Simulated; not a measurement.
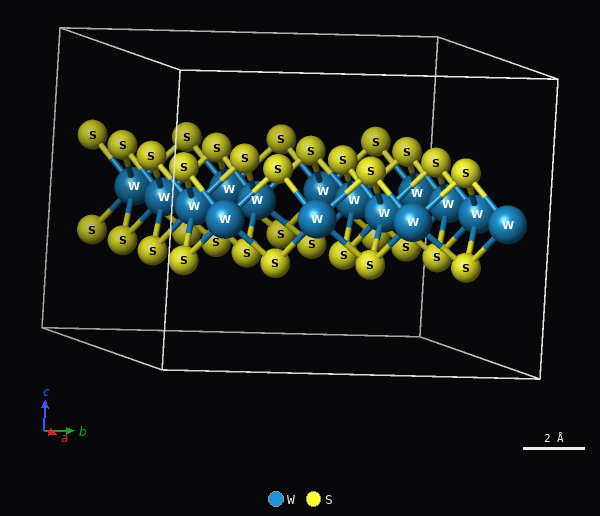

Fig. 1: The structure (ball-and-stick view of the cell of the calculation, with the vacuum cut short, seen slightly off an axis). An atom can appear more than once, as a periodic image. Near neighbours in the periodic cell (some may lie outside the picture): W has 6 S at 2.32 to 2.45 Å; S has 3 W at 2.40 to 2.45 Å; S has 2 W at 2.32 to 2.44 Å.

# Single-point calculation, with input and output: W15S32 (part 1 of 2)

The run: single-point calculation of W15S32 (defect cell, 47 atoms in the cell). Method and program: DFT PBE, scalar-relativistic, plane waves, PAW, spin-polarised.

The structure derives from a Materials Project entry.

### Input
```yaml
crystal:
  lattice:
    - [6.367032, 11.028024, 0.0]
    - [12.734065, 0.0, 0.0]
    - [1.591758, 2.757006, -16.950578]
  atoms:
    - { symbol: W, position: [0.9190875097, 0.4119244346, 0.0025809525] }
    - { symbol: W, position: [0.9203748954, 0.1679913103, -0.0022905634] }
    - { symbol: W, position: [0.1663171095, 0.916529474, 7.81392e-05] }
    - { symbol: W, position: [0.4157118439, 0.9180791871, 7.40567e-05] }
    - { symbol: W, position: [0.6666485939, 0.9165827753, -1.15275e-05] }
    - { symbol: W, position: [0.9159850164, 0.9176288743, -4.068e-06] }
    - { symbol: W, position: [0.4172555479, 0.6700963887, 0.0024840546] }
    - { symbol: W, position: [0.6622150937, 0.670167688, -0.0022179757] }
    - { symbol: W, position: [0.9159465529, 0.6661474397, 0.0001002585] }
    - { symbol: W, position: [0.1663042033, 0.4168678909, 5.7588e-05] }
    - { symbol: W, position: [0.4185795672, 0.4118196809, -0.0025148989] }
    - { symbol: W, position: [0.1677311782, 0.1659956039, 8.5279e-05] }
    - { symbol: W, position: [0.4157683504, 0.165994256, -3.46832e-05] }
    - { symbol: W, position: [0.6612115452, 0.1679217056, 0.0021545629] }
    - { symbol: W, position: [0.1675408412, 0.6660922996, 4.10949e-05] }
    - { symbol: S, position: [0.8072287785, 0.5827282958, 0.0915537952] }
    - { symbol: S, position: [0.0601316157, 0.5833530478, 0.0926158979] }
    - { symbol: S, position: [0.0637843315, 0.3319199245, 0.0930299733] }
    - { symbol: S, position: [0.3097766939, 0.0834020814, 0.0934200853] }
    - { symbol: S, position: [0.5585098716, 0.0808958388, 0.0928555644] }
    - { symbol: S, position: [0.8094502377, 0.0869943395, 0.0913397845] }
    - { symbol: S, position: [0.060410205, 0.0836596471, 0.092860916] }
    - { symbol: S, position: [0.5589514959, 0.8340695792, 0.0928376396] }
    - { symbol: S, position: [0.8100094975, 0.8332599151, 0.0925674057] }
    - { symbol: S, position: [0.0598282523, 0.8333595571, 0.0926021265] }
    - { symbol: S, position: [0.3140942886, 0.5802082474, 0.0913836365] }
    - { symbol: S, position: [0.5534439956, 0.5889904073, 0.0926782246] }
    - { symbol: S, position: [0.310400432, 0.3324295927, 0.0927210831] }
    - { symbol: S, position: [0.5613470747, 0.3269394642, 0.0921097091] }
    - { symbol: S, position: [0.8152310112, 0.3344292504, 0.0925683454] }
    - { symbol: S, position: [0.3073414078, 0.8373091349, 0.0930166382] }
    - { symbol: S, position: [0.6072399537, 0.5887680379, 0.9077196451] }
    - { symbol: S, position: [0.8551699304, 0.5803728295, 0.9087800999] }
    - { symbol: S, position: [0.8611964031, 0.3270082727, 0.9078410278] }
    - { symbol: S, position: [0.1102447854, 0.0807872013, 0.90715958] }
    - { symbol: S, position: [0.3563579304, 0.0833393763, 0.9066641988] }
    - { symbol: S, position: [0.60536932, 0.0835954367, 0.9071302758] }
    - { symbol: S, position: [0.8532004487, 0.0868474243, 0.9085106366] }
    - { symbol: S, position: [0.3566285946, 0.8338814082, 0.9073243184] }
    - { symbol: S, position: [0.6048558841, 0.8372500022, 0.9071340616] }
    - { symbol: S, position: [0.8563585164, 0.8333188466, 0.907472602] }
    - { symbol: S, position: [0.106106763, 0.5833562483, 0.907511632] }
    - { symbol: S, position: [0.3597282407, 0.5826950021, 0.90864029] }
    - { symbol: S, position: [0.1066603782, 0.3324657516, 0.9073603246] }
    - { symbol: S, position: [0.3537412346, 0.3319318651, 0.9070434882] }
    - { symbol: S, position: [0.5997564782, 0.3342871294, 0.9072486972] }
    - { symbol: S, position: [0.1064250168, 0.8330867055, 0.9075016512] }
magnetization:
  spin_polarized: true
basis:
  ecutwfc: 420
  fft_grid_basis: typed
kpoints:
  mp_grid: { grid: [1, 1, 1] }
hamiltonian:
  xc: pbe
  pseudopotentials: { kind: paw }
scf:
  occupations: { method: gaussian, width: 0.05 }
  n_extra_bands: 17
output:
  forces: true
  stress: false
  eigenvalues: true
  bader: false
  write_density: false
  volumetric_format: npy
  populations: true
  band_densities:
    - { e_range: [-0.86, -0.25] }
    - { e_range: [0.25, 0.86] }
    - { e_range: [-0.29, -0.23] }
    - { e_range: [0.23, 0.29] }
    - { e_range: [-0.56, -0.5] }
    - { e_range: [0.62, 0.68] }
  dos:
    e_range: [-30, 8]
    de: 0.02
    method: { smearing: { sigma: 0.03, scheme: gaussian } }
    projected: { site_lists: { S: [S], W: [W] } }
checkpoint:
  read: start.run
  write: ck
  compress: false
  write_wavefunctions: false
  write_every: 100000
```

Machine: 4 threads of Arm Neoverse V2, 24 GiB of memory available, shared host.

Launched with:
```bash
dft run input.yaml --threads 4 --pin off --max-ram 10240MiB --backend cpu --events-out ev --progress --plain --runs-dir out
```

### The program's output
```
Warning: checkpoint.read: spin seed differs: saved e9b251b6a4f7…, current 41879481ceb7…; the loaded state replaces the seed-built initial guess (but the starting_ns of a DFT+U solve that opens without the state's occupation matrices), so the run may converge into the producing seed's basin, or, where the symmetry group that follows from this deck's starting moments and starting_ns does not hold the saved magnetisation, lose that magnetisation at its first build. Where atoms have moved since the state was saved, this difference can also decide whether moments are moved with them. A self-consistent run of this deck without the state starts from its starting moments and, under a DFT+U term, its starting_ns
scf.n_extra_bands = 17 over 201 filled bands (N_el = 402.0): the run solves 218 bands
Engine: dft, aarch64-unknown-linux-gnu
Pseudopotentials: kind: paw
Pseudopotential: W, paw, valence charge 14, recommended cutoff 420 eV (normal), W.paw
Pseudopotential: S, paw, valence charge 6, recommended cutoff 420 eV (normal), S.paw
Functional definition: PBE
  parameter kappa = 0.804
  parameter beta = 0.06672455060314922
  exchange = pbe_x(kappa = kappa, mu = beta*pi^2/3)
  correlation = pbe_c(beta = beta)
Crystal: 47 atoms, lattice volume = 2380.396 Å³
Basis set: ecut = 420 eV, 46563 PW (Γ), exchange–correlation on 180×180×240 points (8 copies of the dense FFT grid, shifted against one another)
Bands: 218, of which v1, the nominal top of the filled ones, is band 201 counted from 1 (200 counted from 0)
Symmetry: 1 space group operations
Space group: P1 (ITA 1), of the structure as read, at distance tolerance 1.3e-4 Å
k-points: 1
Non-local potential: W, projectors of the file, l = 0: 3, l = 1: 2, l = 2: 2, l = 3: 1
Non-local potential: S, projectors of the file, l = 0: 2, l = 1: 2, l = 2: 2
PAW form: soft (Blöchl's): semilocal exchange-correlation on the pseudo side does not see the compensation charge
PAW one-centre angular grid: W, 590 points (default); XC on 64 Gauss nodes
PAW one-centre angular grid: S, 110 points (default); XC on 64 Gauss nodes
Initial density: read from a saved state, or passed on in memory by an earlier SCF of this step, an earlier step, the calling program or the single point that the run made first
Stability of the state it starts from, as read at its close in the collinear treatment: not read negative (Ritz values of 1 − χ₀K, real part plus size of imaginary part, from 0.85 to 1.0, by its mixing steps under no symmetry); its run was given moments
Initial wavefunctions: pseudopotential atomic-orbital guess
Functional: x = pbe(κ = 0.804, μ = 0.2195149727645171), c = pbe(β = 0.06672455060314922)
iter 1 solved again at ethr=1.86e-8 eV; its pass at ethr=3.10e-3 eV (dr2=7.49e-5 eV) is discarded
SCF iter   1: F=—  HF=-184672.102198 eV  |F-HF|=—  |Δ(HF+E_count)|=         —  Δρ=2.24e-7 (↑2.24e-7 ↓2.13e-7)  dr2=9.70e-9  dr2_m=1.95e-10  M=0.000 μB ∫|m|=0.000 μB  β_m=0.30  ethr=1.86e-8  ⟨swp⟩=6.0  Hψ=4184  notcnv=0
preconditioner: auto → Resta (q_TF=auto, 2.028 Å⁻¹)  ε∞=3.9  [insulator: Δε(μ)=0.525 eV  Ē_g=7.453 eV  σ=0.050 eV  W_gap=1.00  n_scr=330 (ndim 8)  ℏωp=12.8 eV  f_vac=0.608  D(μ)=0.00/eV (n_scr^D=0)  ε∞_Penn≈3.9  vacuum switching on, ρ_ref=4.0e-3 e/Å³]
spin=Collinear: Resta preconditioning applied to the charge; magnetization (m = ρ↑ − ρ↓) channel mixes plain (no charge-response kernel on spin).
SCF iter   2: F=-184672.102198 eV  HF=-184672.102198 eV  |F-HF|=0.00e0  |Δ(HF+E_count)|=   3.31e-8  Δρ=1.07e-7 (↑1.07e-7 ↓8.36e-8)  dr2=4.63e-10  dr2_m=1.45e-10  M=0.000 μB ∫|m|=0.000 μB  ethr=2.41e-12  ⟨swp⟩=15.0  Hψ=2338  notcnv=0
SCF 1 converged in 2 iterations: F = -184672.102198 eV  dr2 = 4.63e-10
  greatest PAW one-centre occupation: 1.000 electrons in one spin orbital (limit 2), on the W atom at site 10 (counted from 0), in its partial waves of l = 0
NSCF: frozen V_eff on 1 k-points
SCF converged after 2 iterations
Magnetization: 0.0000 μB (201.0000 up, 201.0000 down)
Absolute magnetization: 0.0001 μB (∫|ρ↑−ρ↓|, with the PAW one-centre terms)
Spin contamination: 0.0000 ħ² per cell (⟨S²⟩ above its minimum at these occupations)
Per-site moments (μB) at R_I (Å): [(-4.604923888977994e-6, 0.9582311861276932), (-4.679668406591142e-6, 0.9582537740300969), (1.0005188394443395e-6, 0.9902837619456186), (1.2873645978170187e-7, 0.9957906593804946), (1.0262881637226986e-6, 0.9902329126022729), (6.663799774888314e-7, 0.9980675469111008), (-4.26914554982249e-6, 0.9587670866528297), (-4.2680000562214685e-6, 0.9586987118731443), (6.435995202351371e-7, 0.9979684657134499), (9.612228468239764e-7, 0.9904181958192673), (-4.416212529965873e-6, 0.9585551376934275), (2.434519885041604e-7, 0.995932830301088), (1.6598920153066085e-7, 0.9958174202331154), (-4.481317901610437e-6, 0.9586540697268003), (6.144038342685055e-7, 0.9978874498684142), (4.200317885757401e-7, 0.9956067684982797), (-2.1034289813853626e-7, 0.9962034454960813), (4.004776785277837e-7, 0.9897508643326949), (2.066120381570491e-7, 0.9957906593804946), (3.737619379365779e-7, 0.9899656260374566), (4.3464367443147114e-7, 0.9955969953418646), (1.9532892255123056e-7, 0.9971252882857184), (1.7395313629216007e-7, 0.9969559246778977), (-2.2179569361185532e-7, 0.996367410100511), (-2.2323907864903828e-7, 0.9961944749292145), (4.2655987884398597e-7, 0.9953916505123536), (3.348933542960941e-6, 0.9587670866528297), (2.0380680491286453e-7, 0.9969431132811679), (3.8532487657193355e-6, 0.9586540697268003), (3.857563762940572e-6, 0.9582311861276932), (3.6970954396773835e-7, 0.9897900124670974), (3.555170495729929e-6, 0.9586987118731443), (4.267283407177566e-7, 0.995408142840768), (4.078351305549174e-6, 0.9582537740300969), (4.015118504751543e-7, 0.9899272731933486), (2.0951567089444999e-7, 0.9958174202331154), (1.8524205447782221e-7, 0.9971487314600003), (4.334371614909403e-7, 0.9959301664733698), (1.9346280357142922e-7, 0.9970280407116999), (3.633278062004688e-7, 0.9898349667832553), (-2.2385328548918854e-7, 0.9963415022773875), (-2.1372275979762558e-7, 0.9961579039730033), (4.254974219695372e-7, 0.9953207286222032), (2.1056374995563757e-7, 0.9969226408652248), (3.9387049766888934e-7, 0.9898273731206624), (3.517523135590851e-6, 0.9585551376934275), (-2.1199999165620168e-7, 0.9962646146763134)]
Free energy (F): -184672.102198 eV
Harris-Foulkes:  -184672.102198 eV  (|F-HF|=0.00e0)
Internal energy: -184672.102198 eV  (E = F + TS)
E sigma→0 (E₀):  -184672.102198 eV
Fermi energy:    0.415533 eV
--- Per-component energies (eV) ---
  E_band       = -7142.471316
  E_kinetic    = 10184.936322
  E_local      = -185289.398690  (includes V_loc(G=0)·N_el)
  E_nonlocal   = 917.807652
  E_hartree    = 87731.726031
  E_xc         = -7115.177473
  E_vxc        = -6384.534706  (∫ρ·V_xc dr)
  E_paw        = -147646.172283  (= ΣΔE_a)
  E_vpaw       = -2034.732815  (= ΣTr[D̂ρ^β])
  E_aug_tail   = -0.000894  (compensation charges beyond the density's cutoff)
  E_ewald      = 56544.177137
  E_smearing   = -0.000000  (= −TS)
  E_closure    = 0.000000  (closes the sum)
  Σ components = -184672.102198   (vs F -184672.102198, Δ=0.00e0)
```

Time and hardware: the run behind this (47 atoms in its input, 2 SCF iterations) took 4.1 min of wall time on 4 threads of Arm Neoverse V2. The machine was shared, so the time is rough. The program was a development build.
